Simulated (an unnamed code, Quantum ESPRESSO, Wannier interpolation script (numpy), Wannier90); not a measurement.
# W: intrinsic spin Hall effect, part 2 of 3

Aim: the intrinsic spin Hall conductivity of W and its change with filling.

Quantum ESPRESSO and Wannier90; PBE, plane waves, spinors with spin–orbit coupling; Wannier interpolation.

So far. Step 2 (SCF on spinors): The run, held to time reversal, converged; its Fermi energy lies at 22.66 eV on this program's zero.

## Step 7: Check of the interpolation

Level of this step: PBE plane-wave DFT on spinors with spin-orbit coupling, PseudoDojo norm-conserving fully relativistic potentials; Wannier interpolation (Wannier90).

Before any sum the model is held against the path.

Input file w.win:

```
(the same file with)
geninterp = true
```

Launch:

```console
$ OMP_NUM_THREADS=1 postw90.x w > geninterp.out
```

Log:

```text
[excerpt: banners, tables of k-points and intermediate centres left out]
                                    SYSTEM
                                    ------
                              Lattice Vectors (Ang)
                    a_1    -1.582345   1.582345   1.582345
                    a_2     1.582345  -1.582345   1.582345
                    a_3     1.582345   1.582345  -1.582345
                   Unit Cell Volume:      15.84760  (Ang^3)
                        Reciprocal-Space Vectors (Ang^-1)
                    b_1     0.000000   1.985403   1.985403
                    b_2     1.985403   0.000000   1.985403
                    b_3     1.985403   1.985403   0.000000
 *----------------------------------------------------------------------------*
 |   Site       Fractional Coordinate          Cartesian Coordinate (Ang)     |
 +----------------------------------------------------------------------------+
 | w    1   0.00000   0.00000   0.00000   |    0.00000   0.00000   0.00000    |
 *----------------------------------------------------------------------------*
 *-------------------------------- POSTW90 -----------------------------------*
 |  Number of Wannier Functions               :                18             |
 |  Number of electrons per state             :                 1             |
 |  Scissor shift applied to conduction bands :             0.000             |
 |  Number of valence bands                   :       not defined             |
 |  Fermi energy (eV)                         :             0.000             |
 |  Output verbosity (1=low, 5=high)          :                 1             |
 |  Timing Level (1=low, 5=high)              :                 1             |
 |  Optimisation (0=memory, 3=speed)          :                 3             |
[... cut ...]
 |  Global interpolation k-points defined     :                 F             |
 *----------------------------------------------------------------------------*
 *----------------------------------------------------------------------------*
 *------------------------Generic Band Interpolation--------------------------*
 |  Compute Properties at given k-points      :                 T             |
 |  Calculate band gradients                  :                 F             |
 |  Write data into a single file             :                 T             |
 *----------------------------------------------------------------------------*
 *---------------------------------- K-MESH ----------------------------------*
 +----------------------------------------------------------------------------+
 |                    Distance to Nearest-Neighbour Shells                    |
 |                    ------------------------------------                    |
 |          Shell             Distance (Ang^-1)          Multiplicity         |
 |          -----             -----------------          ------------         |
 +----------------------------------------------------------------------------+
 | The b-vectors are chosen automatically                                     |
 | The following shells are used:                       1                     |
 +----------------------------------------------------------------------------+
 |                        Shell   # Nearest-Neighbours                        |
 |                        -----   --------------------                        |
 |                          1              12                                 |
 +----------------------------------------------------------------------------+
 | Completeness relation is fully satisfied [Eq. (B1), PRB 56, 12847 (1997)]  |
 +----------------------------------------------------------------------------+
 |                  b_k Vectors (Ang^-1) and Weights (Ang^2)                  |
 |                  ----------------------------------------                  |
 |            No.         b_k(x)      b_k(y)      b_k(z)        w_b           |
 |            ---        --------------------------------     --------        |
 +----------------------------------------------------------------------------+
 |                           b_k Directions (Ang^-1)                          |
 |                           -----------------------                          |
 |            No.           x           y           z                         |
 |            ---        --------------------------------                     |
 +----------------------------------------------------------------------------+
 Reading restart information from file w.chk :
 written on   at 00:03:49 ... done
 *---------------------------------------------------------------------------*
 |                      Generic Band Interpolation routines                  |
 *---------------------------------------------------------------------------*
 |                                All done.                                  |
 *---------------------------------------------------------------------------*
 All done: postw90 exiting
```

Wannier model against the run's bands. The electronic bands at the labelled points (eV, zero at the Fermi level; # counts the bands kept):

```
point     #3     #4     #5     #6     #7     #8    #9   #10
    Γ  -1.52  -1.52  -1.52  -1.52  -1.01  -1.01  2.23  2.23
    H  -5.94  -5.94   4.86   4.86   4.86   4.86  5.59  5.59
    N  -3.68  -3.68   0.47   0.47   2.05   2.05  3.18  3.18
    Γ  -1.52  -1.52  -1.52  -1.52  -1.01  -1.01  2.23  2.23
    P  -2.93  -2.93  -2.93  -2.93   3.29   3.29  3.29  3.29
    H  -5.94  -5.94   4.86   4.86   4.86   4.86  5.59  5.59
```

The same for DFT:

```
point     #3     #4     #5     #6     #7     #8    #9   #10
    Γ  -1.52  -1.52  -1.52  -1.52  -1.01  -1.01  2.23  2.23
    H  -5.94  -5.94   4.86   4.86   4.86   4.86  5.59  5.59
    N  -3.68  -3.68   0.47   0.47   2.05   2.05  3.07  3.07
    Γ  -1.52  -1.52  -1.52  -1.52  -1.01  -1.01  2.23  2.23
    P  -2.89  -2.89  -2.89  -2.89   3.24   3.24  3.24  3.24
    H  -5.94  -5.94   4.86   4.86   4.86   4.86  5.59  5.59
```

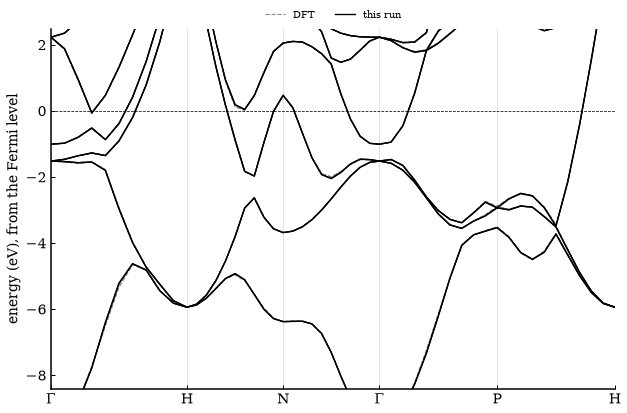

Electronic bands along the path; dashed: DFT.

Numbers from this step:

```yaml
miss_along_the_path_near_the_fermi_energy_r_m_s: 0.0158 eV
miss_along_the_path_near_the_fermi_energy_largest: 0.0608 eV
```

## Step 8: Berry-phase sums

Now the model is summed over the zone. Several meshes show the convergence; the finer ones use the symmetry of the state to skip equivalent points.

A script takes Wannier90's subspace and gauge as they are, with no iterations of its own, and reads the exact spin matrices. Pairs of states closer than 0.02 eV are damped in the spin and orbital sums (the key broadening serves the optics alone). Meshes are rounded to multiples of the Wannier mesh, and the results are averaged over the point group, which imposes its zeros and equalities. 

Input file berry.in:

```
seed = w
model = wannier90
reduce_mesh = true
fermi_energy = 22.66284
temperature = 100
threads = 4
electrons = 6
meshes = 42 42 42  96 96 96  138 138 138
outer_window = 12.73 64.8
frozen_window = 12.73 25.66
broadening = 0.1
```

Launch:

```console
$ python berry.py berry.in
```

Log:

```text
Wannier interpolation of Berry-phase quantities

 bands 38, functions 18, k-points 216 (6 6 6), neighbours 12
 states in the outer window: 30 to 36; frozen: 4 to 12
 subspace: Omega_I = 16.6948 A^2 [...]; least singular value of the projections 4.18e-02; [...]; share on the trial orbitals 0.9707
 total spread 28.5361 A^2
   n      centre (A)                     spread (A^2)
   1    0.0000    0.0000    0.0000     2.1018
   2    0.0000    0.0000    0.0000     2.1018
   3    0.0000    0.0000    0.0000     2.2661
   4    0.0000    0.0000    0.0000     2.2661
   5    0.0000    0.0000    0.0000     2.2662
   6    0.0000    0.0000    0.0000     2.2662
[...]
sums are averaged over 96 operations of the point group (48 with time reversal)
 Fermi level of the model for 6 electrons at 100 K: 22.5879 eV (-75 meV from the typed one)
 model ready after 4 s

 anomalous Hall conductivity at the Fermi level (S/cm)
   mesh            T = 0: yz          zx          xy    |  T: yz          zx          xy       seconds   points summed
   42   42   42          0.0         0.0         0.0  |         0.0         0.0         0.0       8.6     74088
   96   96   96          0.0         0.0         0.0  |         0.0         0.0         0.0       3.8     31320
  138  138  138          0.0         0.0         0.0  |         0.0         0.0         0.0       9.1     78624
 mesh 42 42 42: spin Hall z:xy x:yz y:zx    -807.9    -807.9    -807.9; orbital    4867.7    4867.7    4867.7; Nernst   0.000   0.000   0.000
 mesh 96 96 96: spin Hall z:xy x:yz y:zx    -812.0    -812.0    -812.0; orbital    4863.9    4863.9    4863.9; Nernst   0.000   0.000   0.000
 mesh 138 138 138: spin Hall z:xy x:yz y:zx    -809.5    -809.5    -809.5; orbital    4864.8    4864.8    4864.8; Nernst   0.000   0.000   0.000
 largest part removed by the averaging on the shifted mesh 42 42 42 (noise of model and mesh): ahc 0, shc 2, ohc 24

 at the Fermi level, T = 100 K: states below 6.000, density of states 0.365 /eV a cell
[...]
plasma energies xx yy zz (eV):    6.841    6.841    6.841
[...]
spin Hall conductivity ((hbar/e) S/cm); rows current, columns field
   x         0.0        0.0        0.0
             0.0        0.0     -809.5
             0.0      809.5        0.0
   y         0.0        0.0      809.5
             0.0        0.0        0.0
          -809.5        0.0        0.0
   z         0.0     -809.5        0.0
           809.5        0.0        0.0
             0.0        0.0        0.0
 orbital (atom-centred) Hall conductivity ((hbar/e) S/cm); rows current, columns field
   x         0.0        0.0        0.0
             0.0        0.0     4864.8
             0.0    -4864.8        0.0
   y         0.0        0.0    -4864.8
             0.0        0.0        0.0
          4864.8        0.0        0.0
   z         0.0     4864.8        0.0
         -4864.8        0.0        0.0
             0.0        0.0        0.0
[...]
done after 25 s
```

Run time: 25 s. Hardware: 4 threads; peak memory 0.33 GiB.

Counting electrons on the dense mesh moves the Fermi energy by -75 meV from the typed one; the mesh and smearing of the self-consistent run and the miss of the model all enter. All sums of the script use the moved value.

The model follows the run's bands within 1.5 eV of the Fermi energy to 16 meV r.m.s. and 61 meV at worst, inside the 50 and 400 meV that were set as limits.

On the meshes from coarse to fine the spin Hall component z:xy at 100 K reads -808, -812 and -810 (hbar/e) S/cm. The last step changes it by under 1 %, so at the Fermi energy the sum has settled for this model.

T = 100 K, mesh [138, 138, 138]. Spin Hall conductivity, z:xy = x:yz = y:zx against shift of the Fermi energy, zero at the neutral filling:

```
shift of the Fermi energy (eV)  spin Hall conductivity, z:xy = x:yz = y:zx ((hbar/e) S/cm)
                          -1.4                                                        -729
                          -1.2                                                        -911
                          -1.0                                                       -1040
                          -0.8                                                       -1103
                          -0.6                                                       -1032
                          -0.4                                                        -962
                          -0.2                                                        -886
                           0.0                                                        -809
                           0.2                                                        -738
                           0.4                                                        -617
                           0.6                                                        -516
                           0.8                                                        -441
                           1.0                                                        -391
                           1.2                                                        -349
                           1.4                                                        -316
```

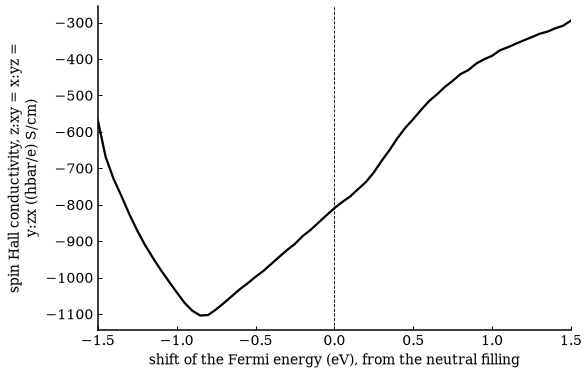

Spin Hall conductivity, z:xy = x:yz = y:zx against shift of the Fermi energy.

The orbital current is built from atom-centred L of all projected shells; its size, and at times its sign, hang on that choice and on the model.

T = 100 K, mesh [138, 138, 138]. Table of orbital Hall conductivity, z:xy = x:yz = y:zx by shift of the Fermi energy, zero at the neutral filling:

```
shift of the Fermi energy (eV)  orbital Hall conductivity, z:xy = x:yz = y:zx ((hbar/e) S/cm)
                          -1.4                                                           4645
                          -1.2                                                           4713
                          -1.0                                                           4757
                          -0.8                                                           4803
                          -0.6                                                           4849
                          -0.4                                                           4872
                          -0.2                                                           4877
                           0.0                                                           4865
                           0.2                                                           4843
                           0.4                                                           4825
                           0.6                                                           4774
                           0.8                                                           4701
                           1.0                                                           4617
                           1.2                                                           4535
                           1.4                                                           4456
```

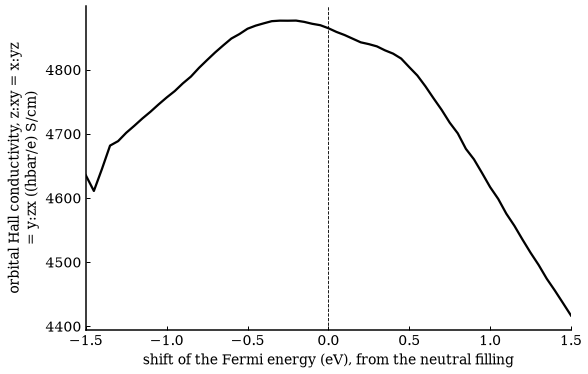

Orbital Hall conductivity, z:xy = x:yz = y:zx, plotted against shift of the Fermi energy.

Lorentzian half width 0.1 eV; sound only where both levels lie in the frozen window. The interband conductivity, Re xx = Re yy = Re zz by photon energy:

```
photon energy (eV)  interband conductivity, Re xx = Re yy = Re zz (S/cm)
            0.0000                                                   588
            0.2500                                                   835
            0.5000                                                  1519
            0.7500                                                  2593
            1.0000                                                  3942
            1.2500                                                  4071
            1.5000                                                  4661
            1.7500                                                  6079
            2.0000                                                  7055
            2.2500                                                  7610
            2.5000                                                  7809
            2.7500                                                  8118
            3.0000                                                  8726
            3.2500                                                  9447
            3.5000                                                  9770
            3.7500                                                  9811
            4.0000                                                  9890
            4.2500                                                 10366
            4.5000                                                 11185
            4.7500                                                 12442
            5.0000                                                 15253
            5.2500                                                 18999
            5.5000                                                 18004
            5.7500                                                 14041
            6.0000                                                 11003
```

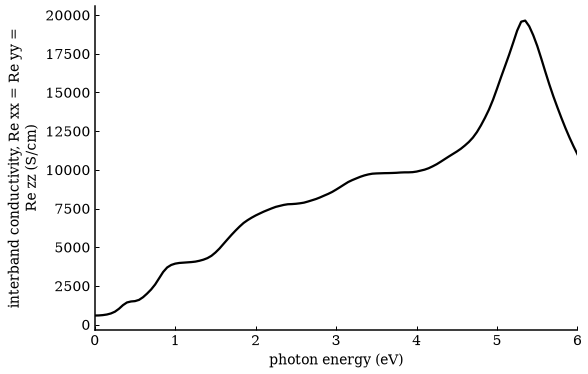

Interband conductivity, Re xx = Re yy = Re zz, plotted against photon energy.

(Continued in part 3 of 3.)

[Logs and program files are shortened in this print: banners, set-up blocks, solver, clock and traceback lines can be left out without a mark of their own.]

[Logs are printed without paths, hosts, clocks, repeated set-up lines and the standing remarks that a program may print on its own settings, such as how far it seeks lower states.]

[Hosts, paths, dates, database ids (printed as entryN), source tags and the programs' standing remarks are cut or masked in the printed files.]

[Where a cell is said to come from a database of computed structures, the database is the Materials Project.]

[Lattice constants of own cells that a recipe calls measured were typed without a cited source.]

[This study's Quantum ESPRESSO runs used version 7.5.]
